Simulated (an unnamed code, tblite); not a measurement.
# C10H12CuF6O6: removing and adding an electron

What does removing or adding an electron cost or gain for C10H12CuF6O6? Each charged state is run at several levels.

Method: as each input shows; program: unnamed code, Gaussian basis.

The runs, in order: charge +1 triplet, at the geometry of the doublet (PBE0-D4/def2-TZVP, PBE-D4/def2-TZVP, PBE-QIDH/def2-TZVP, LC-ωPBE(0.10)/def2-SVP, LC-ωPBE(0.15)/def2-SVP, LC-ωPBE(0.20)/def2-SVP, LC-ωPBE(0.30)/def2-SVP); charge +1 triplet, relaxed (PBE0-D4/def2-TZVP, PBE-D4/def2-TZVP); charge -1 singlet, at the geometry of the doublet (PBE0-D4/def2-TZVP, PBE-D4/def2-TZVP, PBE-QIDH/def2-TZVP, LC-ωPBE(0.10)/def2-SVP, LC-ωPBE(0.15)/def2-SVP, LC-ωPBE(0.20)/def2-SVP, LC-ωPBE(0.30)/def2-SVP); charge +1 singlet, at the geometry of the doublet (PBE0-D4/def2-TZVP, PBE-D4/def2-TZVP, PBE-QIDH/def2-TZVP); charge -1 triplet, at the geometry of the doublet (PBE0-D4/def2-TZVP, PBE-D4/def2-TZVP, PBE-QIDH/def2-TZVP); the starting doublet's energies come from earlier runs.

## Step 1: The geometry

The doublet was relaxed beforehand with PBE-D4/def2-SVP.

35 atoms, charge 0, spin multiplicity 2.

Atoms are counted from 1 here; the program's logs count them from 0.

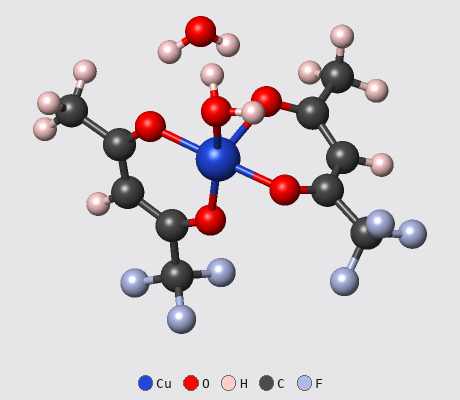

The geometry (copper blue, oxygen red, hydrogen pink, carbon dark grey, fluorine light blue).

Geometry (Å):

| atom | x (Å) | y (Å) | z (Å) |
| --- | --- | --- | --- |
| Cu1 | 1.0824 | 0.1971 | 0.4368 |
| O2 | 0.2195 | -1.3735 | 3.1392 |
| H3 | 0.5974 | -1.9454 | 2.4314 |
| H4 | -0.5045 | -0.9222 | 2.6325 |
| O5 | 1.9391 | 0.3738 | 2.2951 |
| H6 | 1.3215 | -0.2536 | 2.8248 |
| H7 | 1.6976 | 1.2805 | 2.5684 |
| O8 | -0.9643 | 0.1855 | 1.2652 |
| C9 | -1.7977 | 1.0992 | 0.9817 |
| C10 | -3.2497 | 0.8469 | 1.3274 |
| C11 | -1.4405 | 2.3477 | 0.3860 |
| C12 | -0.1259 | 2.7781 | 0.1711 |
| C13 | 0.0972 | 4.2169 | -0.3508 |
| F14 | 0.8140 | 4.9258 | 0.5483 |
| F15 | -1.0591 | 4.8824 | -0.5716 |
| F16 | 0.7863 | 4.1896 | -1.5067 |
| O17 | 0.9780 | 2.1673 | 0.3699 |
| H18 | -3.3468 | 0.7308 | 2.4272 |
| H19 | -3.5695 | -0.1153 | 0.8780 |
| H20 | -3.9253 | 1.6545 | 0.9915 |
| H21 | -2.2425 | 3.0555 | 0.1465 |
| O22 | 1.2666 | -1.7679 | 0.5873 |
| C23 | 1.1539 | -2.6046 | -0.3778 |
| C24 | 1.2627 | -4.0603 | 0.0094 |
| C25 | 0.9333 | -2.2566 | -1.7313 |
| C26 | 0.7786 | -0.9331 | -2.1799 |
| C27 | 0.5037 | -0.6894 | -3.6829 |
| F28 | -0.7077 | -0.1165 | -3.8371 |
| F29 | 0.5176 | -1.8333 | -4.4049 |
| F30 | 1.4316 | 0.1387 | -4.1971 |
| O31 | 0.8198 | 0.1424 | -1.5098 |
| H32 | 0.4353 | -4.3173 | 0.7036 |
| H33 | 2.2091 | -4.2254 | 0.5632 |
| H34 | 1.2220 | -4.7369 | -0.8627 |
| H35 | 0.8663 | -3.0615 | -2.4720 |

No spin-orbit coupling is included.

## Step 2: Charge +1 triplet at the fixed geometry, PBE0-D4/def2-TZVP

in.yaml

```yaml
crystal:
  periodic: [false, false, false]
  atoms:
    - {symbol: Cu, position_ang: [1.082442, 0.197114, 0.436822]}
    - {symbol: O, position_ang: [0.219546, -1.373450, 3.139190]}
    - {symbol: H, position_ang: [0.597363, -1.945397, 2.431389]}
    - {symbol: H, position_ang: [-0.504500, -0.922218, 2.632518]}
    - {symbol: O, position_ang: [1.939107, 0.373807, 2.295088]}
    - {symbol: H, position_ang: [1.321469, -0.253626, 2.824837]}
    - {symbol: H, position_ang: [1.697605, 1.280548, 2.568373]}
    - {symbol: O, position_ang: [-0.964253, 0.185483, 1.265194]}
    - {symbol: C, position_ang: [-1.797743, 1.099154, 0.981729]}
    - {symbol: C, position_ang: [-3.249711, 0.846866, 1.327358]}
    - {symbol: C, position_ang: [-1.440472, 2.347685, 0.385979]}
    - {symbol: C, position_ang: [-0.125877, 2.778063, 0.171104]}
    - {symbol: C, position_ang: [0.097171, 4.216921, -0.350781]}
    - {symbol: F, position_ang: [0.814006, 4.925831, 0.548343]}
    - {symbol: F, position_ang: [-1.059114, 4.882422, -0.571567]}
    - {symbol: F, position_ang: [0.786296, 4.189611, -1.506729]}
    - {symbol: O, position_ang: [0.978028, 2.167320, 0.369910]}
    - {symbol: H, position_ang: [-3.346754, 0.730805, 2.427171]}
    - {symbol: H, position_ang: [-3.569491, -0.115251, 0.877973]}
    - {symbol: H, position_ang: [-3.925340, 1.654455, 0.991545]}
    - {symbol: H, position_ang: [-2.242522, 3.055498, 0.146486]}
    - {symbol: O, position_ang: [1.266585, -1.767881, 0.587328]}
    - {symbol: C, position_ang: [1.153947, -2.604621, -0.377849]}
    - {symbol: C, position_ang: [1.262682, -4.060277, 0.009432]}
    - {symbol: C, position_ang: [0.933277, -2.256601, -1.731318]}
    - {symbol: C, position_ang: [0.778602, -0.933064, -2.179869]}
    - {symbol: C, position_ang: [0.503702, -0.689419, -3.682942]}
    - {symbol: F, position_ang: [-0.707701, -0.116457, -3.837062]}
    - {symbol: F, position_ang: [0.517641, -1.833343, -4.404928]}
    - {symbol: F, position_ang: [1.431558, 0.138653, -4.197051]}
    - {symbol: O, position_ang: [0.819784, 0.142414, -1.509809]}
    - {symbol: H, position_ang: [0.435253, -4.317268, 0.703601]}
    - {symbol: H, position_ang: [2.209058, -4.225366, 0.563205]}
    - {symbol: H, position_ang: [1.222043, -4.736933, -0.862696]}
    - {symbol: H, position_ang: [0.866292, -3.061490, -2.471963]}
basis:
  gaussian: {orbitals: def2-TZVP, fitting: {mean_field: def2-universal-jkfit}}
total_charge: 1
magnetization: {spin_polarized: true, initial_magnetization: 2}
hamiltonian: {xc: pbe0, dispersion: d4}
scf: {omitted_lower_state_checks: [starts]}
output: {orbitals: {seedname: orbitals}}
```

The run is started by

```
> dft run in.yaml --threads 2 --pin off --events-out ev --progress --plain --max-ram 32768MiB --backend cuda --devices 0, --max-vram 18GiB
```

The program printed, shortened:

```text
Functional definition: PBE0
  name "PBE0"
  cite "Adamo & Barone, J. Chem. Phys. 110, 6158 (1999) doi:10.1063/1.478522"
  cite "Perdew, Burke & Ernzerhof, Phys. Rev. Lett. 77, 3865 (1996) doi:10.1103/PhysRevLett.77.3865"
  parent pbe
[...]
2154 factors; integrals over basis functions are off by at most 1.6e0 eV
[...]
mean field -83752.86449016 eV, -3077.8610002827 hartree, gradient 6.9e-6 eV, S^2 2.025174; 0 other end points of the search recorded, 0 dependent functions left out
reference -83752.86453981 eV, -3077.8610021075 hartree; 102, 100 occupied and 697, 699 virtual orbitals, 2154 factors
Total energy: -83753.84714975 eV, -3077.8971123568 hartree
Checks for a lower state left out: starts
```

Wall time 19 s (1 × H100 (card shared with other runs) with 2 threads of AMD EPYC 7R13, shared host); peak host memory 1.5 GiB.

Report: HOMO -11.09 eV, LUMO -10.16 eV (over both spins); ⟨S²⟩ 2.025 (pure: 2.00).

## Step 3: Charge +1 triplet at the fixed geometry, PBE-D4/def2-TZVP

start.molden holds the orbitals of an earlier run on this state, given as this run's starting guess.

Edit in.yaml of step 2 so:

```diff
@@ -39,6 +39,6 @@
 basis:
-  gaussian: {orbitals: def2-TZVP, fitting: {mean_field: def2-universal-jkfit}}
+  gaussian: {orbitals: def2-TZVP, fitting: {mean_field: def2-universal-jkfit}, initial_orbitals: start.molden}
 total_charge: 1
 magnetization: {spin_polarized: true, initial_magnetization: 2}
-hamiltonian: {xc: pbe0, dispersion: d4}
+hamiltonian: {xc: pbe, dispersion: d4}
 scf: {omitted_lower_state_checks: [starts]}
```

Same command.

The program printed, shortened:

```text
Functional definition: PBE
  name "PBE"
  cite "Perdew, Burke & Ernzerhof, Phys. Rev. Lett. 77, 3865 (1996) doi:10.1103/PhysRevLett.77.3865"
  parent pbe
[...]
2154 factors; integrals over basis functions are off by at most 1.6e0 eV
[...]
mean field -83753.60322235 eV, -3077.8881481901 hartree, gradient 3.0e-6 eV, S^2 2.004608; 0 other end points of the search recorded, 0 dependent functions left out
reference -83753.60328927 eV, -3077.8881506494 hartree; 102, 100 occupied and 697, 699 virtual orbitals, 2154 factors
Total energy: -83754.73442618 eV, -3077.9297191640 hartree
Checks for a lower state left out: starts
```

It took 17 s on 1 × H100 (card shared with other runs) with 2 threads of AMD EPYC 7R13, shared host; peak host memory 1.4 GiB.

HOMO -10.29 eV, LUMO -10.33 eV (over both spins; with the spin held, an empty level of the minority spin lies below the top filled one); ⟨S²⟩ 2.005 (pure: 2.00).

## Step 4: Charge +1 triplet at the fixed geometry, PBE-QIDH/def2-TZVP

Edit in.yaml of step 3 so:

```diff
@@ -42,4 +42,4 @@
 magnetization: {spin_polarized: true, initial_magnetization: 2}
-hamiltonian: {xc: pbe, dispersion: d4}
+hamiltonian: {xc: {name: PBE-QIDH}}
+correlation: {frozen_orbitals: {C: 1, Cu: 9, F: 1, H: 0, O: 1}}
 scf: {omitted_lower_state_checks: [starts]}
-output: {orbitals: {seedname: orbitals}}
```

The command is unchanged.

The program printed, shortened:

```text
Functional definition: PBE-QIDH
  name "PBE-QIDH"
  cite "Brémond, Sancho-García, Pérez-Jiménez & Adamo, J. Chem. Phys. 141, 031101 (2014) doi:10.1063/1.4890314"
  cite "Perdew, Burke & Ernzerhof, Phys. Rev. Lett. 77, 3865 (1996) doi:10.1103/PhysRevLett.77.3865"
[...]
2154 factors; integrals over basis functions are off by at most 1.6e0 eV
[...]
mean field -83690.10149601 eV, -3075.5545027901 hartree, gradient 2.4e-6 eV, S^2 2.129430; 0 other end points of the search recorded, 0 dependent functions left out
31 core orbitals not correlated: weight in the atoms' cores, before any rotation towards them, 1.000 or more for the frozen orbitals, at most 0.000 for the correlated occupied ones
reference -83690.10151641 eV, -3075.5545035400 hartree; 71, 69 occupied and 697, 699 virtual orbitals, 2154 factors
second order -146.38610095 eV of doubles, -0.00000000 eV of singles
Total energy: -83738.89688340 eV, -3077.3477002019 hartree
Checks for a lower state left out: starts
```

Run time: 22 s. Hardware: 1 × H100 (card shared with other runs) with 2 threads of AMD EPYC 7R13, shared host; peak host memory 4.2 GiB.

From the report: ⟨S²⟩ 2.129 (pure: 2.00).

## Step 5: Charge +1 triplet at the fixed geometry, LC-ωPBE(0.10)/def2-SVP

Edit in.yaml of step 4 so:

```diff
@@ -39,7 +39,7 @@
 basis:
-  gaussian: {orbitals: def2-TZVP, fitting: {mean_field: def2-universal-jkfit}, initial_orbitals: start.molden}
+  gaussian: {orbitals: def2-SVP, initial_orbitals: start.molden}
 total_charge: 1
 magnetization: {spin_polarized: true, initial_magnetization: 2}
-hamiltonian: {xc: {name: PBE-QIDH}}
-correlation: {frozen_orbitals: {C: 1, Cu: 9, F: 1, H: 0, O: 1}}
+hamiltonian: {xc: {name: LC-wPBE, parameters: {omega: 0.1/bohr}}}
 scf: {omitted_lower_state_checks: [starts]}
+output: {orbitals: {seedname: orbitals}}
```

Launched as before.

The program printed, shortened:

```text
Functional definition: LC-wPBE
  name "LC-wPBE"
  cite "Vydrov & Scuseria, J. Chem. Phys. 125, 234109 (2006) doi:10.1063/1.2409292"
  cite "Heyd & Scuseria, J. Chem. Phys. 120, 7274 (2004) doi:10.1063/1.1668634"
  cite "Ernzerhof & Perdew, J. Chem. Phys. 109, 3313 (1998) doi:10.1063/1.476928"
  cite "Perdew, Burke & Ernzerhof, Phys. Rev. Lett. 77, 3865 (1996) doi:10.1103/PhysRevLett.77.3865"
  parent pbe
[...]
  with omega = 0.1/bohr from the input
[...]
4406 factors; their error is unknown
202 factors; integrals over basis functions are off by at most 1.9e-7 eV
[...]
mean field -83708.35778709 eV, -3076.2254091128 hartree, gradient 9.9e-6 eV, S^2 2.004992; 0 other end points of the search recorded, 0 dependent functions left out
reference -83708.35778732 eV, -3076.2254091212 hartree; 102, 100 occupied and 297, 299 virtual orbitals, 4406 factors
Total energy: -83708.35778732 eV, -3076.2254091212 hartree
Checks for a lower state left out: starts
```

Run time: 19 s. Hardware: 1 × H100 (card shared with other runs) with 2 threads of AMD EPYC 7R13, shared host; peak host memory 1.4 GiB.

Report: HOMO -11.75 eV, LUMO -9.06 eV (over both spins); ⟨S²⟩ 2.005 (pure: 2.00).

## Step 6: Charge +1 triplet at the fixed geometry, LC-ωPBE(0.15)/def2-SVP

Edit in.yaml of step 5 so:

```diff
@@ -42,3 +42,3 @@
 magnetization: {spin_polarized: true, initial_magnetization: 2}
-hamiltonian: {xc: {name: LC-wPBE, parameters: {omega: 0.1/bohr}}}
+hamiltonian: {xc: {name: LC-wPBE, parameters: {omega: 0.15/bohr}}}
 scf: {omitted_lower_state_checks: [starts]}
```

Same command.

The program printed, shortened:

```text
Functional definition: LC-wPBE
  name "LC-wPBE"
  cite "Vydrov & Scuseria, J. Chem. Phys. 125, 234109 (2006) doi:10.1063/1.2409292"
  cite "Heyd & Scuseria, J. Chem. Phys. 120, 7274 (2004) doi:10.1063/1.1668634"
  cite "Ernzerhof & Perdew, J. Chem. Phys. 109, 3313 (1998) doi:10.1063/1.476928"
  cite "Perdew, Burke & Ernzerhof, Phys. Rev. Lett. 77, 3865 (1996) doi:10.1103/PhysRevLett.77.3865"
  parent pbe
[...]
  with omega = 0.15/bohr from the input
[...]
4406 factors; their error is unknown
389 factors; integrals over basis functions are off by at most 4.3e-7 eV
[...]
mean field -83709.84695585 eV, -3076.2801350554 hartree, gradient 5.9e-6 eV, S^2 2.007245; 0 other end points of the search recorded, 0 dependent functions left out
reference -83709.84695595 eV, -3076.2801350588 hartree; 102, 100 occupied and 297, 299 virtual orbitals, 4406 factors
Total energy: -83709.84695595 eV, -3076.2801350588 hartree
Checks for a lower state left out: starts
```

It took 16 s on 1 × H100 (card shared with other runs) with 2 threads of AMD EPYC 7R13, shared host.

From the report: HOMO -12.30 eV, LUMO -8.80 eV (over both spins); ⟨S²⟩ 2.007 (pure: 2.00).

## Step 7: Charge +1 triplet at the fixed geometry, LC-ωPBE(0.20)/def2-SVP

Edit in.yaml of step 6 so:

```diff
@@ -42,3 +42,3 @@
 magnetization: {spin_polarized: true, initial_magnetization: 2}
-hamiltonian: {xc: {name: LC-wPBE, parameters: {omega: 0.15/bohr}}}
+hamiltonian: {xc: {name: LC-wPBE, parameters: {omega: 0.2/bohr}}}
 scf: {omitted_lower_state_checks: [starts]}
```

Launched as before.

The program printed, shortened:

```text
Functional definition: LC-wPBE
  name "LC-wPBE"
  cite "Vydrov & Scuseria, J. Chem. Phys. 125, 234109 (2006) doi:10.1063/1.2409292"
  cite "Heyd & Scuseria, J. Chem. Phys. 120, 7274 (2004) doi:10.1063/1.1668634"
  cite "Ernzerhof & Perdew, J. Chem. Phys. 109, 3313 (1998) doi:10.1063/1.476928"
  cite "Perdew, Burke & Ernzerhof, Phys. Rev. Lett. 77, 3865 (1996) doi:10.1103/PhysRevLett.77.3865"
  parent pbe
[...]
  with omega = 0.2/bohr from the input
[...]
4406 factors; their error is unknown
602 factors; integrals over basis functions are off by at most 1.8e-6 eV
[...]
mean field -83711.66577779 eV, -3076.3469755288 hartree, gradient 4.0e-6 eV, S^2 2.012926; 0 other end points of the search recorded, 0 dependent functions left out
reference -83711.66577784 eV, -3076.3469755306 hartree; 102, 100 occupied and 297, 299 virtual orbitals, 4406 factors
Total energy: -83711.66577784 eV, -3076.3469755306 hartree
Checks for a lower state left out: starts
```

Wall time 16 s (1 × H100 (card shared with other runs) with 2 threads of AMD EPYC 7R13, shared host).

HOMO -12.51 eV, LUMO -8.69 eV (over both spins); ⟨S²⟩ 2.013 (pure: 2.00).

## Step 8: Charge +1 triplet at the fixed geometry, LC-ωPBE(0.30)/def2-SVP

Edit in.yaml of step 7 so:

```diff
@@ -42,3 +42,3 @@
 magnetization: {spin_polarized: true, initial_magnetization: 2}
-hamiltonian: {xc: {name: LC-wPBE, parameters: {omega: 0.2/bohr}}}
+hamiltonian: {xc: {name: LC-wPBE, parameters: {omega: 0.3/bohr}}}
 scf: {omitted_lower_state_checks: [starts]}
```

Same command.

The program printed, shortened:

```text
Functional definition: LC-wPBE
  name "LC-wPBE"
  cite "Vydrov & Scuseria, J. Chem. Phys. 125, 234109 (2006) doi:10.1063/1.2409292"
  cite "Heyd & Scuseria, J. Chem. Phys. 120, 7274 (2004) doi:10.1063/1.1668634"
  cite "Ernzerhof & Perdew, J. Chem. Phys. 109, 3313 (1998) doi:10.1063/1.476928"
  cite "Perdew, Burke & Ernzerhof, Phys. Rev. Lett. 77, 3865 (1996) doi:10.1103/PhysRevLett.77.3865"
  parent pbe
[...]
  with omega = 0.3/bohr from the input
[...]
4406 factors; their error is unknown
844 factors; integrals over basis functions are off by at most 1.6e-5 eV
[...]
mean field -83715.79767691 eV, -3076.4988200208 hartree, gradient 4.2e-6 eV, S^2 2.032794; 0 other end points of the search recorded, 0 dependent functions left out
reference -83715.79767693 eV, -3076.4988200216 hartree; 102, 100 occupied and 297, 299 virtual orbitals, 4406 factors
Total energy: -83715.79767693 eV, -3076.4988200216 hartree
Checks for a lower state left out: starts
```

Wall time 12 s (1 × H100 (card shared with other runs) with 2 threads of AMD EPYC 7R13, shared host).

From the report: HOMO -12.80 eV, LUMO -8.40 eV (over both spins); ⟨S²⟩ 2.033 (pure: 2.00).

## Step 9: Vertical ionisation energy

Charged state less starting state, doublet to triplet; the starting state's energies are those of its earlier runs.

| level | vertical ionisation energy (eV) | time |
| --- | --- | --- |
| PBE-D4/def2-TZVP | +8.13 | 29 s |
| PBE0-D4/def2-TZVP | +8.75 | 39 s |
| PBE-QIDH/def2-TZVP | +9.10 | 43 s |

Times add the two runs; a level without a time comes out of a correlated run.

Tuning ω of LC-ωPBE, so that −ε(HOMO) meets the ionisation energy:

| ω (1/bohr) | −ε(HOMO) (eV) | by difference (eV) |
| --- | --- | --- |
| 0.1 | 7.04 | 8.12 |
| 0.15 | 7.74 | 8.32 |
| 0.2 | 8.35 | 8.55 |
| 0.3 | 9.06 | 8.75 |

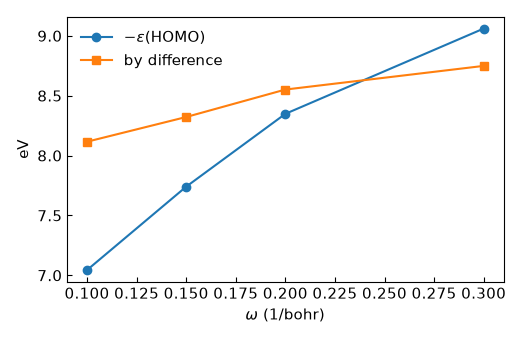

Both estimates against ω; the tuned value is where they cross.

(Continued in part 2 of 4.)
